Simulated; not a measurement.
# How the atoms sit in Na₂Ti₂O₅

Na₂Ti₂O₅, monoclinic, space group C2/m (No. 12), a = 11.578 Å, b = 3.611 Å, c = 5.610 Å and β = 99.5°. This is the relaxed structure, by LDA.

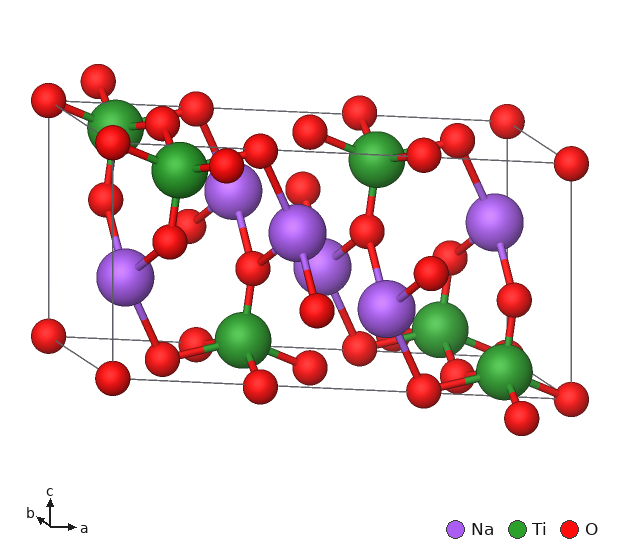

The frame is the conventional cell. Atoms beyond the cell are drawn where they complete the neighbours of those inside.

**How many O atoms surround each Na, and how are they arranged?** Three O, in a flat triangle, 2.25–2.26 Å away.

**How many O atoms surround each Ti, and how far away?** Five O, one at 1.70 Å and four at 1.88–2.02 Å.

Whether Na₂Ti₂O₅ takes this structure at room conditions isn't tested here.

Cost of the run (cell relaxation, LDA, Na2Ti2O5, 9 atoms, k-mesh 6×6×4, cutoff 420 eV): 44 s of wall time on 4 threads of Arm Neoverse V1, shared host.
